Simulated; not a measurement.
# SiNHO (singlet): PBE, r2SCAN, PBE0, B3LYP, CAM-B3LYP, wB97M-V, B2PLYP, RKS PBE0 over vertical spin and charge gaps and displaced geometries, cc-pVDZ

How well do these functionals follow the top wave-function level for SiNHO (singlet) over vertical spin and charge gaps and displaced geometries?

Program: an electronic-structure code, Gaussian basis. Level of theory: cc-pVDZ, all electrons in the functionals, frozen cores in the correlation of double hybrids and RPA. These are calculated values, not measurements.

To be run: PBE, r2SCAN, PBE0, B3LYP, CAM-B3LYP, wB97M-V, B2PLYP, RKS PBE0, at charge 0, singlet; charge 1, doublet; displaced geometry v1; displaced geometry v2 (not every functional at every point).

12 further runs of the same task are left out: 6 that didn't finish, 6 set aside as unsound or not needed.

## Step 1: The system

The geometry is a PBE0/def2-TZVP stationary point (not a proven minimum).

4 atoms, charge 0, spin multiplicity 1.

Atoms are counted from 1 here; the program's logs count them from 0.

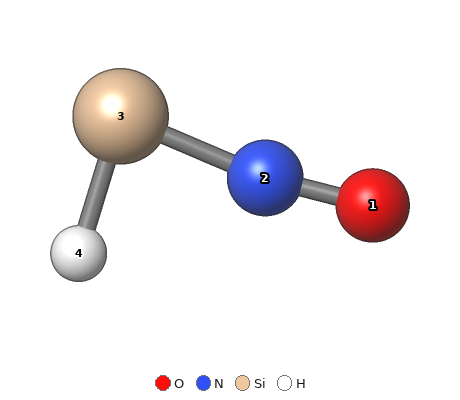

The geometry (oxygen red, nitrogen blue, silicon light orange, hydrogen white); atoms are numbered from 1 in the order of the file.

Coordinates:

| atom | x (Å) | y (Å) | z (Å) |
| --- | --- | --- | --- |
| O1 | 0.0000 | -0.0007 | 1.6611 |
| N2 | 0.0000 | 0.0692 | 0.4951 |
| Si3 | 0.0000 | -0.0854 | -1.1526 |
| H4 | 0.0000 | 1.4306 | -1.1326 |

No dispersion term is added; wB97M-V holds VV10 nonlocal correlation. B3LYP takes the VWN-RPA correlation.

The geometry shown and the zero of energy belong to the point charge 0, singlet. The yardstick, UCCSD(T), and other wave-function levels (R restricted, U unrestricted, valence and pair active spaces) come from earlier runs.

## Step 2: PBE, charge 0, singlet

in.yaml reads:

```yaml
crystal:
  periodic: [false, false, false]
  atoms:
    - {symbol: O, position_ang: [0.000000, -0.000738, 1.661095]}
    - {symbol: N, position_ang: [0.000000, 0.069164, 0.495130]}
    - {symbol: Si, position_ang: [0.000000, -0.085416, -1.152554]}
    - {symbol: H, position_ang: [0.000000, 1.430644, -1.132611]}
basis:
  gaussian: {orbitals: cc-pVDZ}
magnetization: {spin_polarized: true, initial_magnetization: 0}
hamiltonian: {xc: {name: PBE}}
output: {orbitals: {seedname: orbitals}}
```

Command:

```console
$ dft run in.yaml --threads 1 --pin off --events-out ev --progress --plain --max-ram 2393MiB
```

The log of the run, cut to the lines that bear on the results:

```text
Functional definition: PBE
  name "PBE"
  cite "Perdew, Burke & Ernzerhof, Phys. Rev. Lett. 77, 3865 (1996) doi:10.1103/PhysRevLett.77.3865"
  parent pbe
[...]
629 factors; their error is unknown
[...]
mean field -11420.56209527 eV, -419.6979158661 hartree, gradient 2.5e-5 eV, S^2 0.000000; 5 other end points of the search recorded, 0 dependent functions left out
reference -11420.56211958 eV, -419.6979167595 hartree; 15, 15 occupied and 36, 36 virtual orbitals, 629 factors
Total energy: -11420.56211958 eV, -419.6979167595 hartree
```

It took 2.3 s on 1 thread of Arm Neoverse V2, shared host.

From the report: ⟨S²⟩ of the determinant 0.000 (pure singlet: 0.00).

## Step 3: PBE, charge 1, doublet

Edit in.yaml of step 2 so:

```diff
@@ -9,3 +9,4 @@
   gaussian: {orbitals: cc-pVDZ}
-magnetization: {spin_polarized: true, initial_magnetization: 0}
+total_charge: 1
+magnetization: {spin_polarized: true, initial_magnetization: 1}
 hamiltonian: {xc: {name: PBE}}
```

Same command.

The log of the run, cut to the lines that bear on the results:

```text
Functional definition: PBE
  name "PBE"
  cite "Perdew, Burke & Ernzerhof, Phys. Rev. Lett. 77, 3865 (1996) doi:10.1103/PhysRevLett.77.3865"
  parent pbe
[...]
629 factors; their error is unknown
[...]
mean field -11411.82481253 eV, -419.3768266479 hartree, gradient 4.2e-5 eV, S^2 0.756428; 3 other end points of the search recorded, 0 dependent functions left out
reference -11411.82483747 eV, -419.3768275645 hartree; 15, 14 occupied and 36, 37 virtual orbitals, 629 factors
Total energy: -11411.82483747 eV, -419.3768275645 hartree
```

Wall time 2.6 s (1 thread of Arm Neoverse V2, shared host).

From the report: ⟨S²⟩ of the determinant 0.756 (pure doublet: 0.75).

From charge 0, singlet: +843.0 kJ/mol.

## Step 4: PBE, displaced geometry v1

in.yaml reads:

```yaml
crystal:
  periodic: [false, false, false]
  atoms:
    - {symbol: O, position_ang: [-0.021251, -0.017091, 1.689698]}
    - {symbol: N, position_ang: [-0.022084, 0.036668, 0.512580]}
    - {symbol: Si, position_ang: [0.025880, -0.058602, -1.177717]}
    - {symbol: H, position_ang: [-0.076897, 1.394644, -1.127972]}
basis:
  gaussian: {orbitals: cc-pVDZ}
magnetization: {spin_polarized: true, initial_magnetization: 0}
hamiltonian: {xc: {name: PBE}}
output: {orbitals: {seedname: orbitals}}
```

Same command.

The log of the run, cut to the lines that bear on the results:

```text
Functional definition: PBE
  name "PBE"
  cite "Perdew, Burke & Ernzerhof, Phys. Rev. Lett. 77, 3865 (1996) doi:10.1103/PhysRevLett.77.3865"
  parent pbe
[...]
629 factors; their error is unknown
[...]
mean field -11420.54712501 eV, -419.6973657192 hartree, gradient 2.7e-5 eV, S^2 0.000000; 3 other end points of the search recorded, 0 dependent functions left out
reference -11420.54714938 eV, -419.6973666148 hartree; 15, 15 occupied and 36, 36 virtual orbitals, 629 factors
Total energy: -11420.54714938 eV, -419.6973666148 hartree
```

Wall time 1.9 s (1 thread of Arm Neoverse V2, shared host).

From the report: ⟨S²⟩ of the determinant 0.000 (pure singlet: 0.00).

From charge 0, singlet: +1.4 kJ/mol.

## Step 5: PBE, displaced geometry v2

in.yaml reads:

```yaml
crystal:
  periodic: [false, false, false]
  atoms:
    - {symbol: O, position_ang: [0.081103, 0.010059, 1.656356]}
    - {symbol: N, position_ang: [-0.083771, 0.088335, 0.501985]}
    - {symbol: Si, position_ang: [-0.007150, -0.098669, -1.153879]}
    - {symbol: H, position_ang: [0.075958, 1.362122, -1.115722]}
basis:
  gaussian: {orbitals: cc-pVDZ}
magnetization: {spin_polarized: true, initial_magnetization: 0}
hamiltonian: {xc: {name: PBE}}
output: {orbitals: {seedname: orbitals}}
```

Launched as before.

The log of the run, cut to the lines that bear on the results:

```text
Functional definition: PBE
  name "PBE"
  cite "Perdew, Burke & Ernzerhof, Phys. Rev. Lett. 77, 3865 (1996) doi:10.1103/PhysRevLett.77.3865"
  parent pbe
[...]
629 factors; their error is unknown
[...]
mean field -11420.47236602 eV, -419.6946183769 hartree, gradient 1.4e-5 eV, S^2 0.000000; 2 other end points of the search recorded, 0 dependent functions left out
reference -11420.47239021 eV, -419.6946192659 hartree; 15, 15 occupied and 36, 36 virtual orbitals, 629 factors
Total energy: -11420.47239021 eV, -419.6946192659 hartree
```

It took 1.5 s on 1 thread of Arm Neoverse V2, shared host.

From the report: ⟨S²⟩ of the determinant 0.000 (pure singlet: 0.00).

From charge 0, singlet: +8.7 kJ/mol.

## Step 6: r2SCAN, charge 0, singlet

in.yaml reads:

```yaml
crystal:
  periodic: [false, false, false]
  atoms:
    - {symbol: O, position_ang: [0.000000, -0.000738, 1.661095]}
    - {symbol: N, position_ang: [0.000000, 0.069164, 0.495130]}
    - {symbol: Si, position_ang: [0.000000, -0.085416, -1.152554]}
    - {symbol: H, position_ang: [0.000000, 1.430644, -1.132611]}
basis:
  gaussian: {orbitals: cc-pVDZ}
magnetization: {spin_polarized: true, initial_magnetization: 0}
hamiltonian: {xc: {name: r2SCAN}}
output: {forces: true}
```

Same command.

The log of the run, cut to the lines that bear on the results:

```text
Functional definition: r2SCAN
  name "r2SCAN"
  cite "Furness, Kaplan, Ning, Perdew & Sun, J. Phys. Chem. Lett. 11, 8208 (2020) doi:10.1021/acs.jpclett.0c02405"
  cite "Furness, Kaplan, Ning, Perdew & Sun, J. Phys. Chem. Lett. 11, 9248 (2020) doi:10.1021/acs.jpclett.0c03077"
  parent r2scan
[...]
629 factors; their error is unknown
[...]
Total energy: -11425.47782749 eV, -419.8785656934 hartree
Atom 0 at     0.000000    -0.000738     1.661095 Å, force    -0.000000    -0.121051     1.123282 eV/Å
Atom 1 at     0.000000     0.069164     0.495130 Å, force     0.000000     0.176063    -0.173851 eV/Å
Atom 2 at     0.000000    -0.085416    -1.152554 Å, force     0.000000    -0.240488    -0.873549 eV/Å
Atom 3 at     0.000000     1.430644    -1.132611 Å, force    -0.000000     0.185475    -0.075882 eV/Å
Dipole moment:     0.000000     0.061001    -0.173767 e Å
```

Wall time 6 s (1 thread of Arm Neoverse V2, shared host).

From the report: ⟨S²⟩ of the determinant 0.000 (pure singlet: 0.00).

## Step 7: r2SCAN, charge 1, doublet

Edit in.yaml of step 6 so:

```diff
@@ -9,3 +9,4 @@
   gaussian: {orbitals: cc-pVDZ}
-magnetization: {spin_polarized: true, initial_magnetization: 0}
+total_charge: 1
+magnetization: {spin_polarized: true, initial_magnetization: 1}
 hamiltonian: {xc: {name: r2SCAN}}
```

The command is unchanged.

The log of the run:

```text
Functional definition: r2SCAN
  name "r2SCAN"
  cite "Furness, Kaplan, Ning, Perdew & Sun, J. Phys. Chem. Lett. 11, 8208 (2020) doi:10.1021/acs.jpclett.0c02405"
  cite "Furness, Kaplan, Ning, Perdew & Sun, J. Phys. Chem. Lett. 11, 9248 (2020) doi:10.1021/acs.jpclett.0c03077"
  parent r2scan
  parameter k0 = 0.174
  parameter k1 = 0.065
  parameter a1 = 4.9479
  exchange = r2scan_x(k0 = k0, k1 = k1, a1 = a1)
  correlation = r2scan_c
629 factors; their error is unknown
mean field evaluation 1: about -11382.1750 eV, gradient 7.3e1 eV
mean field evaluation 2: about -10968.3384 eV, gradient 2.0e2 eV
mean field evaluation 4: about -11395.0482 eV, gradient 7.4e1 eV
mean field evaluation 8: about -11416.7053 eV, gradient 2.3e-1 eV
mean field evaluation 16: about -11416.6851 eV, gradient 3.7e-3 eV
mean field evaluation 32: about -11415.2003 eV, gradient 8.0e-2 eV
mean field -11416.68512999 eV, -419.5554400202 hartree, gradient 3.6e-5 eV, S^2 0.773211; 4 other end points of the search recorded, 0 dependent functions left out
the calculation of the forces begins
reference -11416.68513770 eV, -419.5554403034 hartree; 15, 14 occupied and 36, 37 virtual orbitals, 629 factors
Total energy: -11416.68513770 eV, -419.5554403034 hartree
Atom 0 at     0.000000    -0.000738     1.661095 Å, force    -0.000000    -0.165739    -1.526500 eV/Å
Atom 1 at     0.000000     0.069164     0.495130 Å, force     0.000000     0.527606     4.231511 eV/Å
Atom 2 at     0.000000    -0.085416    -1.152554 Å, force     0.000000    -0.551195    -2.627127 eV/Å
Atom 3 at     0.000000     1.430644    -1.132611 Å, force    -0.000000     0.189328    -0.077883 eV/Å
Dipole moment:     0.000000     0.070775    -0.535030 e Å
```

Wall time 7 s (1 thread of Arm Neoverse V2, shared host).

From the report: ⟨S²⟩ of the determinant 0.773 (pure doublet: 0.75).

From charge 0, singlet: +848.4 kJ/mol.

## Step 8: r2SCAN, displaced geometry v1

in.yaml reads:

```yaml
crystal:
  periodic: [false, false, false]
  atoms:
    - {symbol: O, position_ang: [-0.021251, -0.017091, 1.689698]}
    - {symbol: N, position_ang: [-0.022084, 0.036668, 0.512580]}
    - {symbol: Si, position_ang: [0.025880, -0.058602, -1.177717]}
    - {symbol: H, position_ang: [-0.076897, 1.394644, -1.127972]}
basis:
  gaussian: {orbitals: cc-pVDZ}
magnetization: {spin_polarized: true, initial_magnetization: 0}
hamiltonian: {xc: {name: r2SCAN}}
```

Launched as before.

The log of the run, cut to the lines that bear on the results:

```text
Functional definition: r2SCAN
  name "r2SCAN"
  cite "Furness, Kaplan, Ning, Perdew & Sun, J. Phys. Chem. Lett. 11, 8208 (2020) doi:10.1021/acs.jpclett.0c02405"
  cite "Furness, Kaplan, Ning, Perdew & Sun, J. Phys. Chem. Lett. 11, 9248 (2020) doi:10.1021/acs.jpclett.0c03077"
  parent r2scan
[...]
629 factors; their error is unknown
[...]
mean field -11425.44767557 eV, -419.8774576307 hartree, gradient 1.7e-5 eV, S^2 0.000000; 3 other end points of the search recorded, 0 dependent functions left out
reference -11425.44768289 eV, -419.8774578997 hartree; 15, 15 occupied and 36, 36 virtual orbitals, 629 factors
Total energy: -11425.44768289 eV, -419.8774578997 hartree
```

Run time: 3.4 s. Hardware: 1 thread of Arm Neoverse V2, shared host.

From the report: ⟨S²⟩ of the determinant 0.000 (pure singlet: 0.00).

From charge 0, singlet: +2.9 kJ/mol.

## Step 9: r2SCAN, displaced geometry v2

in.yaml reads:

```yaml
crystal:
  periodic: [false, false, false]
  atoms:
    - {symbol: O, position_ang: [0.081103, 0.010059, 1.656356]}
    - {symbol: N, position_ang: [-0.083771, 0.088335, 0.501985]}
    - {symbol: Si, position_ang: [-0.007150, -0.098669, -1.153879]}
    - {symbol: H, position_ang: [0.075958, 1.362122, -1.115722]}
basis:
  gaussian: {orbitals: cc-pVDZ}
magnetization: {spin_polarized: true, initial_magnetization: 0}
hamiltonian: {xc: {name: r2SCAN}}
output: {forces: true}
```

Launched as before.

The log of the run, cut to the lines that bear on the results:

```text
Functional definition: r2SCAN
  name "r2SCAN"
  cite "Furness, Kaplan, Ning, Perdew & Sun, J. Phys. Chem. Lett. 11, 8208 (2020) doi:10.1021/acs.jpclett.0c02405"
  cite "Furness, Kaplan, Ning, Perdew & Sun, J. Phys. Chem. Lett. 11, 9248 (2020) doi:10.1021/acs.jpclett.0c03077"
  parent r2scan
[...]
629 factors; their error is unknown
[...]
Total energy: -11425.39043294 eV, -419.8753540029 hartree
Atom 0 at     0.081103     0.010059     1.656356 Å, force    -0.332379    -0.000727     1.194774 eV/Å
Atom 1 at    -0.083771     0.088335     0.501985 Å, force     0.639224    -0.154028    -0.448160 eV/Å
Atom 2 at    -0.007150    -0.098669    -1.153879 Å, force    -0.325152    -1.029289    -0.569990 eV/Å
Atom 3 at     0.075958     1.362122    -1.115722 Å, force     0.018307     1.184044    -0.176624 eV/Å
Dipole moment:     0.041761     0.057564    -0.178238 e Å
```

Run time: 3.8 s. Hardware: 1 thread of Arm Neoverse V2, shared host.

From the report: ⟨S²⟩ of the determinant 0.000 (pure singlet: 0.00).

From charge 0, singlet: +8.4 kJ/mol.

## Step 10: PBE0, charge 0, singlet

in.yaml reads:

```yaml
crystal:
  periodic: [false, false, false]
  atoms:
    - {symbol: O, position_ang: [0.000000, -0.000738, 1.661095]}
    - {symbol: N, position_ang: [0.000000, 0.069164, 0.495130]}
    - {symbol: Si, position_ang: [0.000000, -0.085416, -1.152554]}
    - {symbol: H, position_ang: [0.000000, 1.430644, -1.132611]}
basis:
  gaussian: {orbitals: cc-pVDZ}
magnetization: {spin_polarized: true, initial_magnetization: 0}
hamiltonian: {xc: {name: PBE0}}
output: {forces: true, orbitals: {seedname: orbitals}}
```

Same command.

The log of the run, cut to the lines that bear on the results:

```text
Functional definition: PBE0
  name "PBE0"
  cite "Adamo & Barone, J. Chem. Phys. 110, 6158 (1999) doi:10.1063/1.478522"
  cite "Perdew, Burke & Ernzerhof, Phys. Rev. Lett. 77, 3865 (1996) doi:10.1103/PhysRevLett.77.3865"
  parent pbe
[...]
493 factors; integrals over basis functions are off by at most 1.3e-3 eV
[...]
Total energy: -11420.59184666 eV, -419.6990092094 hartree
Atom 0 at     0.000000    -0.000738     1.661095 Å, force     0.000000    -0.014885     0.337282 eV/Å
Atom 1 at     0.000000     0.069164     0.495130 Å, force    -0.000000     0.053834     0.594925 eV/Å
Atom 2 at     0.000000    -0.085416    -1.152554 Å, force    -0.000000    -0.248085    -0.886343 eV/Å
Atom 3 at     0.000000     1.430644    -1.132611 Å, force     0.000000     0.209135    -0.045863 eV/Å
Dipole moment:     0.000000     0.059248    -0.194420 e Å
```

Wall time 2.6 s (1 thread of Arm Neoverse V2, shared host).

From the report: ⟨S²⟩ of the determinant 0.000 (pure singlet: 0.00).

## Step 11: PBE0, charge 1, doublet

Edit in.yaml of step 10 so:

```diff
@@ -9,3 +9,4 @@
   gaussian: {orbitals: cc-pVDZ}
-magnetization: {spin_polarized: true, initial_magnetization: 0}
+total_charge: 1
+magnetization: {spin_polarized: true, initial_magnetization: 1}
 hamiltonian: {xc: {name: PBE0}}
```

Launched as before.

The log of the run:

```text
Functional definition: PBE0
  name "PBE0"
  cite "Adamo & Barone, J. Chem. Phys. 110, 6158 (1999) doi:10.1063/1.478522"
  cite "Perdew, Burke & Ernzerhof, Phys. Rev. Lett. 77, 3865 (1996) doi:10.1103/PhysRevLett.77.3865"
  parent pbe
  parameter a = 0.25
  parameter kappa = 0.804
  parameter beta = 0.06672455060314922
  exchange = (1 - a)*pbe_x(kappa = kappa, mu = beta*pi^2/3) + a*exact_x
  correlation = pbe_c(beta = beta)
493 factors; integrals over basis functions are off by at most 1.3e-3 eV
mean field evaluation 1: about -11383.6380 eV, gradient 6.5e1 eV
mean field evaluation 2: about -11038.8375 eV, gradient 2.1e2 eV
mean field evaluation 4: about -11405.9298 eV, gradient 3.8e1 eV
mean field evaluation 8: about -11411.7121 eV, gradient 4.3e-1 eV
mean field evaluation 16: about -11411.8452 eV, gradient 1.3e-2 eV
mean field evaluation 32: about -11403.8627 eV, gradient 2.4e1 eV
mean field -11411.84522866 eV, -419.3775769268 hartree, gradient 1.3e-5 eV, S^2 0.781317; 4 other end points of the search recorded, 0 dependent functions left out
the calculation of the forces begins
reference -11411.84524714 eV, -419.3775776060 hartree; 15, 14 occupied and 36, 37 virtual orbitals, 493 factors
Total energy: -11411.84524714 eV, -419.3775776060 hartree
Atom 0 at     0.000000    -0.000738     1.661095 Å, force     0.000000    -0.079189    -2.457176 eV/Å
Atom 1 at     0.000000     0.069164     0.495130 Å, force    -0.000000     0.476517     5.253080 eV/Å
Atom 2 at     0.000000    -0.085416    -1.152554 Å, force    -0.000000    -0.601290    -2.771139 eV/Å
Atom 3 at     0.000000     1.430644    -1.132611 Å, force     0.000000     0.203961    -0.024765 eV/Å
Dipole moment:     0.000000     0.073234    -0.541107 e Å
```

Wall time 3.9 s (1 thread of Arm Neoverse V2, shared host).

From the report: ⟨S²⟩ of the determinant 0.781 (pure doublet: 0.75).

From charge 0, singlet: +843.9 kJ/mol.

## Step 12: PBE0, displaced geometry v1

in.yaml reads:

```yaml
crystal:
  periodic: [false, false, false]
  atoms:
    - {symbol: O, position_ang: [-0.021251, -0.017091, 1.689698]}
    - {symbol: N, position_ang: [-0.022084, 0.036668, 0.512580]}
    - {symbol: Si, position_ang: [0.025880, -0.058602, -1.177717]}
    - {symbol: H, position_ang: [-0.076897, 1.394644, -1.127972]}
basis:
  gaussian: {orbitals: cc-pVDZ}
magnetization: {spin_polarized: true, initial_magnetization: 0}
hamiltonian: {xc: {name: PBE0}}
output: {orbitals: {seedname: orbitals}}
```

The command is unchanged.

The log of the run, cut to the lines that bear on the results:

```text
Functional definition: PBE0
  name "PBE0"
  cite "Adamo & Barone, J. Chem. Phys. 110, 6158 (1999) doi:10.1063/1.478522"
  cite "Perdew, Burke & Ernzerhof, Phys. Rev. Lett. 77, 3865 (1996) doi:10.1103/PhysRevLett.77.3865"
  parent pbe
[...]
492 factors; integrals over basis functions are off by at most 1.3e-3 eV
[...]
mean field -11420.55429823 eV, -419.6976293304 hartree, gradient 1.6e-6 eV, S^2 0.000000; 3 other end points of the search recorded, 0 dependent functions left out
reference -11420.55431648 eV, -419.6976300009 hartree; 15, 15 occupied and 36, 36 virtual orbitals, 492 factors
Total energy: -11420.55431648 eV, -419.6976300009 hartree
```

Wall time 3.3 s (1 thread of Arm Neoverse V2, shared host).

From the report: ⟨S²⟩ of the determinant 0.000 (pure singlet: 0.00).

From charge 0, singlet: +3.6 kJ/mol.

## Step 13: PBE0, displaced geometry v2

in.yaml reads:

```yaml
crystal:
  periodic: [false, false, false]
  atoms:
    - {symbol: O, position_ang: [0.081103, 0.010059, 1.656356]}
    - {symbol: N, position_ang: [-0.083771, 0.088335, 0.501985]}
    - {symbol: Si, position_ang: [-0.007150, -0.098669, -1.153879]}
    - {symbol: H, position_ang: [0.075958, 1.362122, -1.115722]}
basis:
  gaussian: {orbitals: cc-pVDZ}
magnetization: {spin_polarized: true, initial_magnetization: 0}
hamiltonian: {xc: {name: PBE0}}
output: {forces: true, orbitals: {seedname: orbitals}}
```

The command is unchanged.

The log of the run, cut to the lines that bear on the results:

```text
Functional definition: PBE0
  name "PBE0"
  cite "Adamo & Barone, J. Chem. Phys. 110, 6158 (1999) doi:10.1063/1.478522"
  cite "Perdew, Burke & Ernzerhof, Phys. Rev. Lett. 77, 3865 (1996) doi:10.1103/PhysRevLett.77.3865"
  parent pbe
[...]
492 factors; integrals over basis functions are off by at most 1.3e-3 eV
[...]
Total energy: -11420.50732834 eV, -419.6959032186 hartree
Atom 0 at     0.081103     0.010059     1.656356 Å, force    -0.395898     0.104920     0.416790 eV/Å
Atom 1 at    -0.083771     0.088335     0.501985 Å, force     0.671238    -0.274750     0.315673 eV/Å
Atom 2 at    -0.007150    -0.098669    -1.153879 Å, force    -0.308990    -1.049346    -0.583279 eV/Å
Atom 3 at     0.075958     1.362122    -1.115722 Å, force     0.033649     1.219176    -0.149185 eV/Å
Dipole moment:     0.043671     0.056947    -0.200741 e Å
```

Run time: 2.9 s. Hardware: 1 thread of Arm Neoverse V2, shared host.

From the report: ⟨S²⟩ of the determinant 0.000 (pure singlet: 0.00).

From charge 0, singlet: +8.2 kJ/mol.

## Step 14: B3LYP, charge 0, singlet

in.yaml reads:

```yaml
crystal:
  periodic: [false, false, false]
  atoms:
    - {symbol: O, position_ang: [0.000000, -0.000738, 1.661095]}
    - {symbol: N, position_ang: [0.000000, 0.069164, 0.495130]}
    - {symbol: Si, position_ang: [0.000000, -0.085416, -1.152554]}
    - {symbol: H, position_ang: [0.000000, 1.430644, -1.132611]}
basis:
  gaussian: {orbitals: cc-pVDZ}
magnetization: {spin_polarized: true, initial_magnetization: 0}
hamiltonian: {xc: {name: B3LYP}}
```

Same command.

The log of the run, cut to the lines that bear on the results:

```text
Functional definition: B3LYP
  name "B3LYP"
  cite "Stephens, Devlin, Chabalowski & Frisch, J. Phys. Chem. 98, 11623 (1994) doi:10.1021/j100096a001"
  cite "Becke, Phys. Rev. A 38, 3098 (1988) doi:10.1103/PhysRevA.38.3098"
  cite "Lee, Yang & Parr, Phys. Rev. B 37, 785 (1988) doi:10.1103/PhysRevB.37.785"
  cite "Vosko, Wilk & Nusair, Can. J. Phys. 58, 1200 (1980) doi:10.1139/p80-159"
[...]
493 factors; integrals over basis functions are off by at most 1.3e-3 eV
[...]
mean field -11428.29349987 eV, -419.9820397446 hartree, gradient 1.6e-5 eV, S^2 0.000000; 2 other end points of the search recorded, 0 dependent functions left out
reference -11428.29368062 eV, -419.9820463871 hartree; 15, 15 occupied and 36, 36 virtual orbitals, 493 factors
Total energy: -11428.29368062 eV, -419.9820463871 hartree
```

Wall time 2.3 s (1 thread of Arm Neoverse V2, shared host).

From the report: ⟨S²⟩ of the determinant 0.000 (pure singlet: 0.00).

(Continued in part 2 of 3.)
